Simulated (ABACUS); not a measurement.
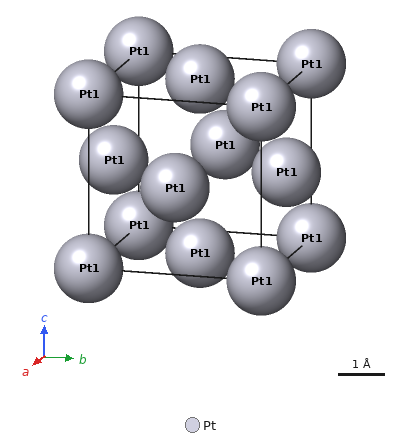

Figure 1. The structure (spheres-only view of the cell 4 times as large as that of the calculation, set on its symmetry axes, seen slightly off an axis; atoms are numbered from 1 in the order of the input).

Run report: Pt, band-structure run

Pt (Fm-3m, 1 atom in the cell), computed with Kohn-Sham DFT of a periodic cell, rPW86PBE, PseudoDojo NC SR 0.4.1 PBE standard, no spin polarisation (ABACUS 3.10.1).

The structure derives from an entry of the Crystallography Open Database. It belongs to a series of runs on one base structure; here: bands on the converged density.

### Input file
```
INPUT_PARAMETERS
suffix              Pt
calculation         nscf
basis_type          pw
pseudo_dir          ./
symmetry            -1
dft_functional      GGA_X_RPW86+GGA_C_PBE
ecutwfc             84.0
pseudo_rcut         10
nspin               1
nbands              19
ks_solver           dav
smearing_method     fd
smearing_sigma      0.00367493
scf_thr             1e-08
scf_nmax            100
mixing_type         broyden
mixing_beta         0.7
init_chg            file
pw_diag_thr         1e-07
out_band            1
kpar                4
```

### File STRU
```
ATOMIC_SPECIES
Pt 195.0840 Pt.upf

LATTICE_CONSTANT
5.2404588053

LATTICE_VECTORS
0.0000000000 0.7071067812 0.7071067812
0.7071067812 0.0000000000 0.7071067812
0.7071067812 0.7071067812 0.0000000000

ATOMIC_POSITIONS
Cartesian

Pt
0.0
1
0.0000000000 0.0000000000 0.0000000000 1 1 1
```

### File KPT
```
K_POINTS
12
Line
0.00000000 0.00000000 0.00000000 10 // G
0.50000000 0.00000000 0.50000000 10 // X
0.50000000 0.25000000 0.75000000 10 // W
0.37500000 0.37500000 0.75000000 10 // K
0.00000000 0.00000000 0.00000000 10 // G
0.50000000 0.50000000 0.50000000 10 // L
0.62500000 0.25000000 0.62500000 10 // U
0.50000000 0.25000000 0.75000000 10 // W
0.50000000 0.50000000 0.50000000 10 // L
0.37500000 0.37500000 0.75000000 1 // K
0.62500000 0.25000000 0.62500000 10 // U
0.50000000 0.00000000 0.50000000 1 // X
```

Machine: 4 threads of Intel Xeon @ 2.90GHz (Ice Lake), 16 GiB of memory available, shared host.

Launch command:
```bash
OMP_NUM_THREADS=1 mpirun -np 4 abacus > log
```

### The program's output
```
ABACUS v3.10.1

               Atomic-orbital Based Ab-initio Computation at UStc

 ------------------------------------------------------------------------------------

 READING GENERAL INFORMATION
                           global_out_dir = OUT.Pt/
                           global_in_card = INPUT
                               pseudo_dir = ./
                              orbital_dir =
                                    DSIZE = 4
                                    GSIZE = 1

 READING UNITCELL INFORMATION
                                    ntype = 1
                  lattice constant (Bohr) = 5.24046
              lattice constant (Angstrom) = 2.77313

 READING ATOM TYPE 1
                               atom label = Pt
                      L=0, number of zeta = 1
                      L=1, number of zeta = 1
                      L=2, number of zeta = 1
             number of atom for this type = 1

                        TOTAL ATOM NUMBER = 1
CARTESIAN COORDINATES ( UNIT =       5.240458805300 Bohr ).
    atom                   x                   y                   z     mag                  vx                  vy                  vz
tauc_Pt1            0.0000000000        0.0000000000        0.0000000000  0.0000        0.0000000000        0.0000000000        0.0000000000

                          Volume (Bohr^3) = 101.764
                             Volume (A^3) = 15.0798

 Lattice vectors: (Cartesian coordinate: in unit of a_0)
                   +0           +0.707107           +0.707107
            +0.707107                  +0           +0.707107
            +0.707107           +0.707107                  +0
 Reciprocal vectors: (Cartesian coordinate: in unit of 2 pi/a_0)
            -0.707107           +0.707107           +0.707107
            +0.707107           -0.707107           +0.707107
            +0.707107           +0.707107           -0.707107
 The esolver type has been set to : ksdft_pw

                PAO radial cut off (Bohr) = 10

 Read in pseudopotential file is Pt.upf
                     pseudopotential type = NC
          exchange-correlation functional = PBE
                 nonlocal core correction = 1
                        valence electrons = 18
                                     lmax = 3
                           number of zeta = 4
                     number of projectors = 8
                           L of projector = 0
                           L of projector = 0
                           L of projector = 1
                           L of projector = 1
                           L of projector = 2
                           L of projector = 2
                           L of projector = 3
                           L of projector = 3
 XC functional updated to : GGA_X_RPW86+GGA_C_PBE
          exchange-correlation functional = GGA_X_RPW86+GGA_C_PBE
     initial pseudo atomic orbital number = 10

 SETUP THE ELECTRONS NUMBER
            electron number of element Pt = 18
      total electron number of element Pt = 18
            AUTOSET number of electrons:  = 18
                           occupied bands = 9
                                   NBANDS = 19
                                   NLOCAL = 9

%%%%%%%%%%%%%%%%%%%%%%%%%%%%%%%%%%%%%%%%%%%%%%%%%%%%%%%%%%%%%%%%%%%%%%%%%%%%%%%%%%%%%%%%%%%%%%%%%%%%%%%%%%
 Warning: the number of valence electrons in pseudopotential > 10 for Pt: [Xe] 4f14 5d9 6s1
 Pseudopotentials with additional electrons can yield (more) accurate outcomes, but may be less efficient.
 If you're confident that your chosen pseudopotential is appropriate, you can safely ignore this warning.
%%%%%%%%%%%%%%%%%%%%%%%%%%%%%%%%%%%%%%%%%%%%%%%%%%%%%%%%%%%%%%%%%%%%%%%%%%%%%%%%%%%%%%%%%%%%%%%%%%%%%%%%%%

 SETUP THE PLANE WAVE BASIS
 energy cutoff for charge/potential (unit:Ry) = 336
            fft grid for charge/potential = [ 32, 32, 32 ]
                        fft grid division = [ 1, 1, 1 ]
        big fft grid for charge/potential = [ 32, 32, 32 ]
                                     nbxx = 32768
                                     nrxx = 32768

 SETUP PLANE WAVES FOR CHARGE/POTENTIAL
                    number of plane waves = 10657
                         number of sticks = 649

 PARALLEL PW FOR CHARGE/POTENTIAL
     PROC   COLUMNS(POT)             PW
        1            649          10657
 --------------- sum -------------------
        1            649          10657
                            number of |g| = 158
                                  max |g| = 233.5
                                  min |g| = 0

----------- Double Check Mixing Parameters Begin ------------
mixing_type: broyden
mixing_beta: 0.7
mixing_gg0: 1
mixing_gg0_min: 0.1
mixing_ndim: 8
----------- Double Check Mixing Parameters End ------------

 SETUP K-POINTS
                                    nspin = 1
                                   nkstot = 102
K-POINTS DIRECT COORDINATES
 KPOINTS    DIRECT_X    DIRECT_Y    DIRECT_Z  WEIGHT
       1  0.00000000  0.00000000  0.00000000  1.0000
       2  0.05000000  0.00000000  0.05000000  1.0000
       3  0.10000000  0.00000000  0.10000000  1.0000
       4  0.15000000  0.00000000  0.15000000  1.0000
       5  0.20000000  0.00000000  0.20000000  1.0000
       6  0.25000000  0.00000000  0.25000000  1.0000
       7  0.30000000  0.00000000  0.30000000  1.0000
       8  0.35000000  0.00000000  0.35000000  1.0000
       9  0.40000000  0.00000000  0.40000000  1.0000
      10  0.45000000  0.00000000  0.45000000  1.0000
      11  0.50000000  0.00000000  0.50000000  1.0000
      12  0.50000000  0.02500000  0.52500000  1.0000
      13  0.50000000  0.05000000  0.55000000  1.0000
      14  0.50000000  0.07500000  0.57500000  1.0000
      15  0.50000000  0.10000000  0.60000000  1.0000
      16  0.50000000  0.12500000  0.62500000  1.0000
      17  0.50000000  0.15000000  0.65000000  1.0000
      18  0.50000000  0.17500000  0.67500000  1.0000
      19  0.50000000  0.20000000  0.70000000  1.0000
      20  0.50000000  0.22500000  0.72500000  1.0000
      21  0.50000000  0.25000000  0.75000000  1.0000
      22  0.48750000  0.26250000  0.75000000  1.0000
      23  0.47500000  0.27500000  0.75000000  1.0000
      24  0.46250000  0.28750000  0.75000000  1.0000
      25  0.45000000  0.30000000  0.75000000  1.0000
      26  0.43750000  0.31250000  0.75000000  1.0000
      27  0.42500000  0.32500000  0.75000000  1.0000
      28  0.41250000  0.33750000  0.75000000  1.0000
      29  0.40000000  0.35000000  0.75000000  1.0000
      30  0.38750000  0.36250000  0.75000000  1.0000
[... 72 further k points ...]

           k-point number in this process = 26
       minimum distributed K point number = 25

[... K-POINTS CARTESIAN COORDINATES: 26 rows ...]

[... K-POINTS DIRECT COORDINATES: 26 rows ...]

 SETUP PLANE WAVES FOR WAVE FUNCTIONS
     energy cutoff for wavefunc (unit:Ry) = 84
              fft grid for wave functions = [ 32, 32, 32 ]
                    number of plane waves = 1807
                         number of sticks = 199

 PARALLEL PW FOR WAVE FUNCTIONS
     PROC   COLUMNS(POT)             PW
        1            199           1807
 --------------- sum -------------------
        1            199           1807

 SETUP NONLOCAL PSEUDOPOTENTIALS IN PLANE WAVE BASIS
 Pt non-local projectors:
 projector 1 L=0
 projector 2 L=0
 projector 3 L=1
 projector 4 L=1
 projector 5 L=2
 projector 6 L=2
 projector 7 L=3
 projector 8 L=3
      TOTAL NUMBER OF NONLOCAL PROJECTORS = 32

 Init Non-Local PseudoPotential table :
 Init Non-Local-Pseudopotential done.

                                     npwx = 1363

 Make real space PAO into reciprocal space.
       max mesh points in Pseudopotential = 1001
     dq(describe PAO in reciprocal space) = 0.01
                                    max q = 1104

 number of pseudo atomic orbitals for Pt is 4
WARNING: norm of atomic wavefunction # 3 of atomic type Pt is 0.999998, renormalized
WARNING: norm of atomic wavefunction # 4 of atomic type Pt is 0.999941, renormalized

 -------------------------------------------
 NONSELF-CONSISTENT
 -------------------------------------------
                                 init_chg = file
 try to read charge from file
 Read in the charge density: OUT.Pt//Pt-CHARGE-DENSITY.restart

 PW ALGORITHM --------------- ION=   1  ELEC=   1--------------------------------
 k(1/102) Iter steps (avg)=17 threshold=1e-07
 k(2/102) Iter steps (avg)=11 threshold=1e-07
 k(3/102) Iter steps (avg)=12 threshold=1e-07
 k(4/102) Iter steps (avg)=11 threshold=1e-07
 k(5/102) Iter steps (avg)=13 threshold=1e-07
 k(6/102) Iter steps (avg)=12 threshold=1e-07
 k(7/102) Iter steps (avg)=14 threshold=1e-07
 k(8/102) Iter steps (avg)=16 threshold=1e-07
 k(9/102) Iter steps (avg)=20 threshold=1e-07
 k(10/102) Iter steps (avg)=17 threshold=1e-07
 k(11/102) Iter steps (avg)=20 threshold=1e-07
 k(12/102) Iter steps (avg)=18 threshold=1e-07
 k(13/102) Iter steps (avg)=19 threshold=1e-07
 k(14/102) Iter steps (avg)=20 threshold=1e-07
 k(15/102) Iter steps (avg)=19 threshold=1e-07
 k(16/102) Iter steps (avg)=19 threshold=1e-07
 k(17/102) Iter steps (avg)=23 threshold=1e-07
 k(18/102) Iter steps (avg)=18 threshold=1e-07
 k(19/102) Iter steps (avg)=19 threshold=1e-07
 k(20/102) Iter steps (avg)=17 threshold=1e-07
 k(21/102) Iter steps (avg)=19 threshold=1e-07
 k(22/102) Iter steps (avg)=17 threshold=1e-07
 k(23/102) Iter steps (avg)=18 threshold=1e-07
 k(24/102) Iter steps (avg)=18 threshold=1e-07
 k(25/102) Iter steps (avg)=15 threshold=1e-07
 k(26/102) Iter steps (avg)=18 threshold=1e-07
[... levels at 26 k points of this process ...]

 Density error is 0.00000000000
                          Error Threshold = 1.00000000000e-07
----------------------------------------------------------
     Energy           Rydberg                 eV
----------------------------------------------------------
 E_KohnSham     -261.3513760793      -3555.8678948188
 E_KS(sigma->0) -261.3509035743      -3555.8614660587
 E_Harris       -261.3513760793      -3555.8678948188
 E_band         -8.8751304278        -120.7523443116
 E_one_elec     -51.3134796480       -698.1557074193
 E_Hartree      38.3021831231        521.1279363135
 E_xc           -47.8979427421       -651.6849437705
 E_Ewald        -200.4411918023      -2727.1423224222
 E_entropy(-TS) -0.0009450100        -0.0128575203
 E_descf        0.0000000000         0.0000000000
 E_exx          0.0000000000         0.0000000000
 E_Fermi        1.7750834881         24.1512498640
----------------------------------------------------------

 charge density convergence is achieved
 final etot is -3555.8678948 eV
 EFERMI = 24.151249864 eV

 STATE ENERGY(eV) AND OCCUPATIONS    NSPIN == 1
 1/26 kpoint (Cartesian) = 0.0000 0.0000 0.0000 (1363 pws)
       1       -74.9651      0.0196078
       2       -28.8373      0.0196078
       3       -28.8373      0.0196078
       4       -28.8373      0.0196078
       5        13.6695      0.0196078
       6        20.0406      0.0196078
       7        20.0406      0.0196078
       8        20.0406      0.0196078
       9        22.1661      0.0196078
      10        22.1661      0.0196078
      11        38.5326        0.00000
      12        43.4662        0.00000
      13        43.4662        0.00000
      14        43.4662        0.00000
      15        48.9012        0.00000
      16        55.7401        0.00000
      17        55.7401        0.00000
      18        55.7401        0.00000
      19        58.1876        0.00000

 2/26 kpoint (Cartesian) = 0.0000 0.070711 0.0000 (1343 pws)
       1       -74.9641      0.0196078
       2       -28.8487      0.0196078
       3       -28.8417      0.0196078
       4       -28.8417      0.0196078
       5        13.8046      0.0196078
       6        19.9516      0.0196078
       7        20.1100      0.0196078
       8        20.1100      0.0196078
       9        22.0674      0.0196078
      10        22.2016      0.0196078
      11        38.7428        0.00000
      12        43.0701        0.00000
      13        43.4948        0.00000
      14        43.4948        0.00000
      15        49.7380        0.00000
      16        54.3136        0.00000
      17        54.3136        0.00000
      18        55.8030        0.00000
      19        56.8958        0.00000

 3/26 kpoint (Cartesian) = 0.0000 0.14142 0.0000 (1323 pws)
       1       -74.9610      0.0196078
       2       -28.8815      0.0196078
       3       -28.8543      0.0196078
       4       -28.8543      0.0196078
       5        14.2016      0.0196078
       6        19.7015      0.0196078
       7        20.3167      0.0196078
       8        20.3167      0.0196078
       9        21.7911      0.0196078
      10        22.3058      0.0196078
      11        39.3500        0.00000
      12        42.3561        0.00000
      13        43.5055        0.00000
      14        43.5055        0.00000
      15        51.7225        0.00000
      16        52.3490        0.00000
      17        52.3490        0.00000
      18        54.2015        0.00000
      19        55.9936        0.00000

 4/26 kpoint (Cartesian) = 0.0000 0.21213 0.0000 (1319 pws)
       1       -74.9562      0.0196078
       2       -28.9322      0.0196078
       3       -28.8739      0.0196078
       4       -28.8739      0.0196078
       5        14.8305      0.0196078
       6        19.3342      0.0196078
       7        20.6560      0.0196078
       8        20.6560      0.0196078
       9        21.3987      0.0196078
      10        22.4711      0.0196078
      11        40.2909        0.00000
      12        41.8010        0.00000
      13        43.2491        0.00000
      14        43.2491        0.00000
      15        50.9009        0.00000
      16        50.9009        0.00000
      17        50.9625        0.00000
      18        54.4840        0.00000
      19        56.3178        0.00000

 5/26 kpoint (Cartesian) = 0.0000 0.28284 0.0000 (1319 pws)
       1       -74.9501      0.0196078
       2       -28.9952      0.0196078
       3       -28.8986      0.0196078
       4       -28.8986      0.0196078
       5        15.6224      0.0196078
       6        18.9040      0.0196078
       7        21.0053      0.0196078
       8        21.1187      0.0196078
       9        21.1187      0.0196078
      10        22.6853      0.0196078
      11        41.4751        0.00000
      12        41.5225        0.00000
      13        42.4082        0.00000
      14        42.4082        0.00000
      15        47.8144        0.00000
      16        50.4184        0.00000
      17        50.4184        0.00000
      18        56.7874        0.00000
      19        57.4567        0.00000

 6/26 kpoint (Cartesian) = 0.0000 0.35355 0.0000 (1331 pws)
       1       -74.9434      0.0196078
       2       -29.0640      0.0196078
       3       -28.9259      0.0196078
       4       -28.9259      0.0196078
       5        16.4217      0.0196078
       6        18.4627      0.0196078
       7        20.8147      0.0196078
       8        21.6885      0.0196078
       9        21.6885      0.0196078
      10        22.9309      0.0196078
      11        41.0107        0.00000
      12        41.0107        0.00000
      13        41.4117        0.00000
      14        42.7950        0.00000
      15        44.8345        0.00000
      16        50.9349        0.00000
      17        50.9349        0.00000
      18        56.7936        0.00000
      19        57.4208        0.00000

[... levels at 20 further k points ...]

 --------------------------------------------
 !FINAL_ETOT_IS -3555.867894818842 eV
 --------------------------------------------

 Output bands in file: OUT.Pt/BANDS_1.dat
```

### Standard output
```
ABACUS
v3.10.1

               Atomic-orbital Based Ab-initio Computation at UStc

 dft_functional readin is: GGA_X_RPW86+GGA_C_PBE
 dft_functional in pseudopot file is: PBE
 Please make sure this is what you need

%%%%%%%%%%%%%%%%%%%%%%%%%%%%%%%%%%%%%%%%%%%%%%%%%%%%%%%%%%%%%%%%%%%%%%%%%%%%%%%%%%%%%%%%%%%%%%%%%%%%%%%%%
 Warning: the number of valence electrons in pseudopotential > 10 for Pt: [Xe] 4f14 5d9 6s1
 Pseudopotentials with additional electrons can yield (more) accurate outcomes, but may be less efficient.
 If you're confident that your chosen pseudopotential is appropriate, you can safely ignore this warning.
%%%%%%%%%%%%%%%%%%%%%%%%%%%%%%%%%%%%%%%%%%%%%%%%%%%%%%%%%%%%%%%%%%%%%%%%%%%%%%%%%%%%%%%%%%%%%%%%%%%%%%%%%

 UNIFORM GRID DIM        : 32 * 32 * 32
 UNIFORM GRID DIM(BIG)   : 32 * 32 * 32
func,idGGA_X_RPW86 144
func,idGGA_C_PBE 130
 ---------------------------------------------------------
 ---------------------------------------------------------
 SPIN    KPOINTS         PROCESSORS  THREADS
 1       102             4           4
 ---------------------------------------------------------
 Use plane wave basis
 ---------------------------------------------------------
 ELEMENT NATOM       XC
 Pt      1
 ---------------------------------------------------------
 Initial plane wave basis and FFT box
 ---------------------------------------------------------
 -------------------------------------------
 NONSELF-CONSISTENT :
 -------------------------------------------
 START CHARGE      : file
 ITER       ETOT/eV          EDIFF/eV         DRHO     TIME/s
 DA1     -3.55586789e+03   0.00000000e+00   0.0000e+00   1.89
```

### Summary

```json
{"quantity": "outcome", "value": "converged"}
{"quantity": "space group (tolerance 0.01 Å)", "value": "Fm-3m (225)"}
{"quantity": "electrons treated", "value": "18"}
{"quantity": "Fermi energy of the self-consistent step", "value": "23.820 eV"}
{"quantity": "wall time", "value": "2.3 s (CPU time 9 s)"}
{"quantity": "peak memory", "value": "0.36 GiB"}
```

### Remarks

Spin–orbit coupling is left out, which matters for Pt.
